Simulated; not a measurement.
# Run report: Ta4C3, single-point calculation

Ta4C3 (R3m, 7 atoms in the cell), computed with DFT r2SCAN, scalar-relativistic, plane waves, PAW, no spin polarisation.

The structure derives from a Materials Project entry. Figures and captions count atoms from 1; the log counts them from 0 in places.

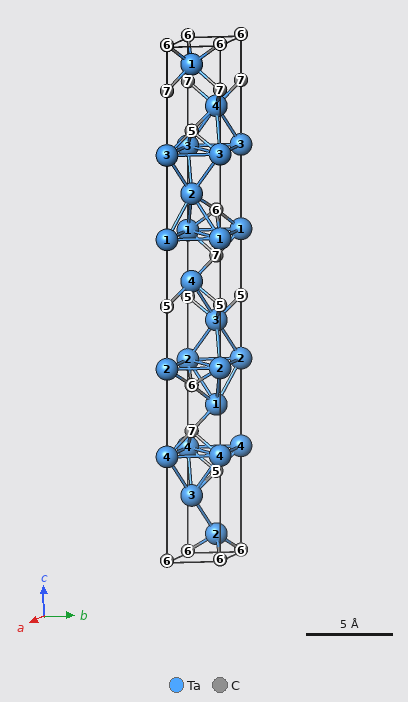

*The input geometry (ball-and-stick view of the cell 3 times as large as that of the calculation, set on its symmetry axes, seen slightly off an axis; atoms are numbered from 1 in the order of the input).*

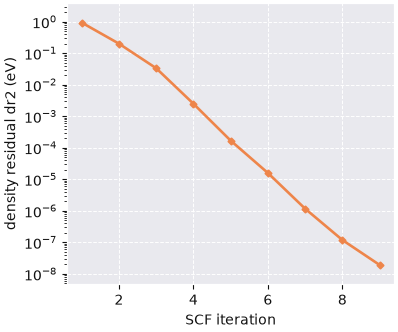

*Convergence of the self-consistent field: density residual dr2 against the SCF iteration.*

The residual falls at every step.

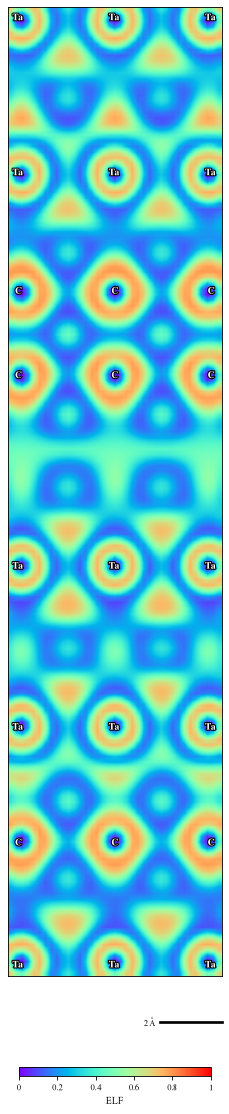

*Electron localisation function on the (010) plane of the conventional cell.*

Ta–Ta (3.12 Å): the ELF is about 0.25 at the midpoint; no localised pair between them.The strong features right at Ta lie inside the PAW spheres (semicore, d or f shells) and say nothing about bonding. Core electrons are frozen (PAW), so the fields are smoothed inside the atomic spheres.

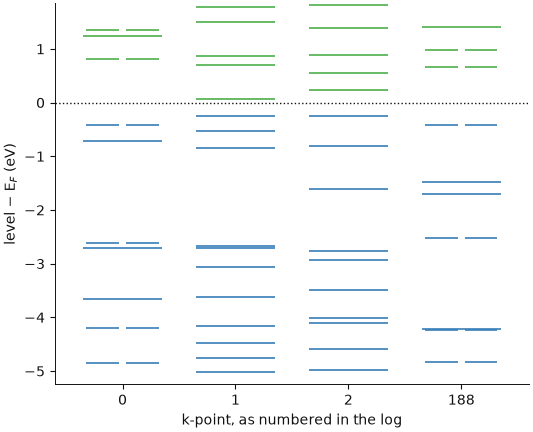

*Kohn–Sham levels near the Fermi level (dotted) at the few k-points that the log prints; levels within 0.02 eV of each other stand side by side.*

The system is metallic on the full mesh.

These pictures come from the run below.

**Input**
```yaml
crystal:
  lattice:
    - [1.5588995839, 0.9000310944, 10.2185930755]
    - [-1.5588995839, 0.9000310944, 10.2185930755]
    - [0.0, -1.8000621888, 10.2185930756]
  atoms:
    - { symbol: Ta, position: [0.3734425207, 0.3734425207, 0.3734425207] }
    - { symbol: Ta, position: [0.624481764, 0.624481764, 0.624481764] }
    - { symbol: Ta, position: [0.2097724882, 0.2097724882, 0.2097724882] }
    - { symbol: Ta, position: [0.7944309363, 0.7944309363, 0.7944309363] }
    - { symbol: C, position: [0.5023710678, 0.5023710678, 0.5023710678] }
    - { symbol: C, position: [0.9957490512, 0.9957490512, 0.9957490512] }
    - { symbol: C, position: [0.0847521818, 0.0847521818, 0.0847521818] }
basis:
  ecutwfc: 500
kpoints:
  mp_grid: { grid: [12, 12, 12] }
hamiltonian:
  xc: r2scan
scf:
  occupations: { method: gaussian, width: 0.15 }
output:
  forces: true
  stress: true
  eigenvalues: true
  write_density: true
  write_potential: true
  elf: true
  volumetric_format: npy
```

Run as:
```bash
dft run input.yaml --threads 2 --pin off --max-ram 5120MiB --backend cpu --events-out ev --progress --plain --runs-dir out
```

**The program's output**
```
basis.fft_grid_basis auto: the FFT boxes are laid along the combinations [[1, -1, 0], [0, 1, 0], [0, -1, 1]] of the cell's own vectors, 3.118, 10.376 and 3.118 Å long. The dense box has 24×80×24 points. Along the cell's own vectors, as sized, it would have 80×80×80, 11.11 times as many. Of the 6 symmetry operations that the crystal satisfies within crystal.symmetry.tolerance (time reversal apart; of a slab, those that keep its plane) the dense box along the cell's own vectors carries 6, and the one as laid loses 4 of those. basis.fft_grid_basis: typed keeps the cell's own vectors: state it where this run's energies or levels are differenced outside the engine with another run's, or held beside a run that keeps those vectors. Those combinations have planes normal to reciprocal vector 3, as the cell's own vectors have. Each planar average written beside output.write_density, output.write_potential has a row for each plane of the box: 24. The volumetric files lie along those combinations, not along the cell's own vectors: a cube or XSF file states them, and fields.json those of NumPy files.
Engine: dft, x86_64-unknown-linux-gnu
Pseudopotentials: kind: paw
Pseudopotential: Ta, paw, valence charge 13, recommended cutoff 500 eV (meta_gga), Ta.paw
Pseudopotential: C, paw, valence charge 4, recommended cutoff 500 eV (meta_gga), C.paw
Functional definition: r2SCAN
  parameter k0 = 0.174
  parameter k1 = 0.065
  parameter a1 = 4.9479
  exchange = r2scan_x(k0 = k0, k1 = k1, a1 = a1)
  correlation = r2scan_c
Crystal: 7 atoms, lattice volume = 86.024 Å³
Basis set: ecut = 500 eV, 2191 PW (Γ), FFT grids on a1−a2, a2, −a2+a3, exchange–correlation on 96×320×96 points (64 copies of the dense FFT grid, shifted against one another)
Bands: 39, of which v1, the nominal top of the filled ones, is band 32 counted from 1 (31 counted from 0)
Symmetry: 6 space group operations
Space group: R3m (ITA 160), of the structure as read, at distance tolerance 4.4e-5 Å
k-points: 189 of 1728 (time reversal used)
Non-local potential: Ta, projectors of the file, l = 0: 3, l = 1: 2, l = 2: 2, l = 3: 1
Non-local potential: C, projectors of the file, l = 0: 2, l = 1: 2, l = 2: 1
PAW form: soft (Blöchl's): semilocal exchange-correlation on the pseudo side does not see the compensation charge
PAW frozen core: Ta, regenerated for the run's functional (the file was generated under x = pbe(κ = 0.804, μ = 0.2195149727645171), c = pbe(β = 0.06672455060314922))
PAW frozen core: C, regenerated for the run's functional (the file was generated under x = pbe(κ = 0.804, μ = 0.2195149727645171), c = pbe(β = 0.06672455060314922))
PAW one-centre angular grid: Ta, 590 points (default); XC on 160 Gauss nodes
PAW one-centre angular grid: C, 302 points (default); XC on 239 of its mesh's 2573 points in the sphere
Initial density: superposition of atomic densities (neutral atoms: chi_scale 0, normalization atom), corrected by the library's trained network
Initial wavefunctions: pseudopotential atomic-orbital guess
Functional: x = r2scan, c = r2scan; τ floored in thin density (d = 2e-4 eV/Å³)
SCF iter   1: F=—  HF=-40536.784676 eV  |F-HF|=—  |Δ(HF+E_count)|=         —  Δρ=1.28e-2  dr2=9.36e-1  dr2_τ=4.96e-1  ethr=1.77e-3  ⟨swp⟩=5.6  Hψ=29469  notcnv=0
preconditioner: auto → Kerker (q_TF=auto, 2.597 Å⁻¹)  [metal: Δε(μ)=0.015 eV  Ē_g=8.049 eV  σ=0.150 eV  W_gap=0.06  n_scr=32 (ndim 8)  ℏωp=22.6 eV  f_vac=0.000  D(μ)=1.44/eV (n_scr^D=4)]
SCF iter   2: F=—  HF=-40536.888750 eV  |F-HF|=—  |Δ(HF+E_count)|=   1.04e-1  Δρ=7.35e-3  dr2=2.01e-1  dr2_τ=6.03e-3  ethr=1.46e-3  ⟨swp⟩=1.1  Hψ=8894  notcnv=0  defer=4
SCF iter   3: F=—  HF=-40536.887541 eV  |F-HF|=—  |Δ(HF+E_count)|=   1.21e-3  Δρ=2.67e-3  dr2=3.34e-2  dr2_τ=1.83e-3  ethr=3.15e-4  ⟨swp⟩=1.3  Hψ=7167  notcnv=0  defer=4
SCF iter   4: F=—  HF=-40536.885914 eV  |F-HF|=—  |Δ(HF+E_count)|=   1.63e-3  Δρ=8.95e-4  dr2=2.50e-3  dr2_τ=2.66e-4  ethr=5.22e-5  ⟨swp⟩=2.0  Hψ=8974  notcnv=0  defer=4
SCF iter   5: F=—  HF=-40536.885749 eV  |F-HF|=—  |Δ(HF+E_count)|=   1.65e-4  Δρ=3.91e-4  dr2=1.69e-4  dr2_τ=7.00e-6  ethr=3.91e-6  ⟨swp⟩=2.0  Hψ=10031  notcnv=0  defer=4
SCF iter   6: F=—  HF=-40536.885782 eV  |F-HF|=—  |Δ(HF+E_count)|=   3.38e-5  Δρ=8.41e-5  dr2=1.59e-5  dr2_τ=1.24e-6  ethr=2.64e-7  ⟨swp⟩=2.0  Hψ=10956  notcnv=0  defer=4
SCF iter   7: F=—  HF=-40536.885787 eV  |F-HF|=—  |Δ(HF+E_count)|=   4.66e-6  Δρ=3.01e-5  dr2=1.17e-6  dr2_τ=1.53e-7  ethr=2.49e-8  ⟨swp⟩=2.0  Hψ=10225  notcnv=0  defer=304
SCF iter   8: F=—  HF=-40536.885787 eV  |F-HF|=—  |Δ(HF+E_count)|=   2.28e-7  Δρ=7.10e-6  dr2=1.19e-7  dr2_τ=9.03e-9  ethr=1.83e-9  ⟨swp⟩=2.0  Hψ=10265  notcnv=0  defer=304
SCF iter   9: F=-40536.885787 eV  HF=-40536.885787 eV  |F-HF|=1.22e-8  |Δ(HF+E_count)|=   1.46e-8  Δρ=3.13e-6  dr2=1.92e-8  dr2_τ=1.60e-9  ethr=1.56e-10  ⟨swp⟩=15.2  Hψ=52404  notcnv=0
SCF 1 converged in 9 iterations: F = -40536.885787 eV  dr2 = 1.92e-8
  greatest PAW one-centre occupation: 0.998 electrons in one spin orbital (limit 2), on the Ta atom at site 0 (counted from 0), in its partial waves of l = 0
SCF converged after 9 iterations
Free energy (F): -40536.885787 eV
Harris-Foulkes:  -40536.885787 eV  (|F-HF|=1.22e-8)
Internal energy: -40536.871583 eV  (E = F + TS)
E sigma→0 (E₀):  -40536.878685 eV
Entropy (-TS):   -0.014204 eV (-2.029 meV/atom)
Fermi energy:    19.077280 eV
--- Per-component energies (eV) ---
  E_band       = -386.373969
  E_kinetic    = 1739.982694
  E_local      = -2375.616610  (includes V_loc(G=0)·N_el)
  E_nonlocal   = 136.608061
  E_hartree    = 824.975615
  E_xc         = -964.446734
  E_vxc        = -1089.318974  (∫ρ·V_xc dr)
  E_paw        = -33994.415004  (= ΣΔE_a)
  E_vpaw       = -502.390508  (= ΣTr[D̂ρ^β])
  E_aug_tail   = 0.000333  (compensation charges beyond the density's cutoff)
  E_vtau       = 54.409626  (kinetic-family band-sum trace: ∫τ·v_τ [+ j·A + Jᵃ·Aᵃ] dr)
  E_ewald      = -5900.860498
  E_core_change = -3.099442  (= ΣΔE_core)
  E_smearing   = -0.014204  (= −TS)
  E_closure    = -0.000000  (closes the sum)
  Σ components = -40536.885787   (vs F -40536.885787, Δ=0.00e0)
--- Forces (eV/Å), atoms counted from 1 ---
  atom   1  Ta     0.00000000     0.00000000     0.00517700
  atom   2  Ta    -0.00000000    -0.00000000    -0.01039779
  atom   3  Ta    -0.00000000    -0.00000000    -0.00216264
  atom   4  Ta     0.00000000     0.00000000     0.00893279
  atom   5  C      0.00000000     0.00000000     0.00224734
  atom   6  C      0.00000000     0.00000000     0.00177163
  atom   7  C      0.00000000    -0.00000000    -0.00556159
  max |Σ_I F_I| component: 6.74e-6 eV/Å
--- Stress (GPa, compression-positive) ---
        0.009668       0.000000       0.000000
        0.000000       0.009668      -0.000000
        0.000000      -0.000000      -0.011892
  P = ⅓ Tr σ = 0.0025 GPa (0.025 kbar)
--- Band table (eV; the first three rows and the last of 189) ---
  k-point 0: bands = ["-51.5050", "-51.1935", "-50.9735", "-50.5854", "-17.6241", "-17.2555", "-17.1388", "-17.1388", "-16.8552", "-16.8205", "-16.8205", "-16.6010", "-16.6010", "-16.3706", "-16.2256", "-16.2256", "4.0823", "5.3361", "6.8540", "10.7847", "12.2527", "14.2329", "14.2329", "14.8877", "14.8877", "15.4217", "16.3609", "16.4650", "16.4650", "18.3594", "18.6623", "18.6623", "19.8898", "19.8898", "20.3248", "20.4219", "20.4219", "20.9758", "20.9758"]
  k-point 1: bands = ["-51.5024", "-51.1909", "-50.9710", "-50.5829", "-17.6105", "-17.2551", "-17.1800", "-17.1488", "-16.8849", "-16.8305", "-16.8258", "-16.6421", "-16.6098", "-16.3690", "-16.2631", "-16.2344", "4.2453", "5.4358", "6.8836", "10.9756", "12.2725", "14.0605", "14.3152", "14.6089", "14.9249", "15.4562", "16.0189", "16.3600", "16.4125", "18.2293", "18.5568", "18.8302", "19.1464", "19.7698", "19.9525", "20.5753", "20.8610", "21.0144", "21.2042"]
  k-point 2: bands = ["-51.4953", "-51.1837", "-50.9641", "-50.5761", "-17.5738", "-17.3206", "-17.2248", "-17.1760", "-16.9902", "-16.8579", "-16.8209", "-16.7441", "-16.6338", "-16.3894", "-16.3420", "-16.2585", "4.7020", "5.7000", "6.9285", "11.4875", "12.3782", "13.6006", "14.1059", "14.4964", "14.9803", "15.0634", "15.5797", "16.1376", "16.3129", "17.4611", "18.2727", "18.8219", "19.3131", "19.6365", "19.9654", "20.4584", "20.8860", "21.6745", "22.0238"]
  k-point 188: bands = ["-51.5050", "-51.1935", "-50.9735", "-50.5854", "-17.6096", "-17.2950", "-17.1388", "-17.1388", "-16.8205", "-16.8205", "-16.8162", "-16.6010", "-16.6010", "-16.3845", "-16.2256", "-16.2256", "4.1687", "5.1146", "7.0751", "10.4823", "12.6385", "14.2465", "14.2465", "14.8446", "14.8446", "14.8678", "16.5534", "16.5534", "17.3663", "17.6073", "18.6510", "18.6510", "19.7348", "19.7348", "20.0600", "20.0600", "20.4795", "21.4105", "21.4105"]
```

**Summary**

| quantity | value |
| --- | --- |
| outcome | converged |
| space group (tolerance 0.01 Å) | R3m (160) |
| electrons treated | 64 |
| free energy | −40536.8858 eV |
| Fermi energy | 19.077 eV |
| gap on the k-point mesh | none (metallic) |
| pressure | 0.00 GPa |
| largest force (length of the vector) | 0.010 eV/Å |
| hardware | 2 threads of Intel Xeon @ 2.50GHz (Skylake/Cascade Lake), 189 GiB of memory available, shared host |
| wall time | 2.5 min (CPU time 4.9 min) |
| peak memory | 0.93 GiB |

**Notes**

Spin–orbit coupling is left out, which matters for Ta.
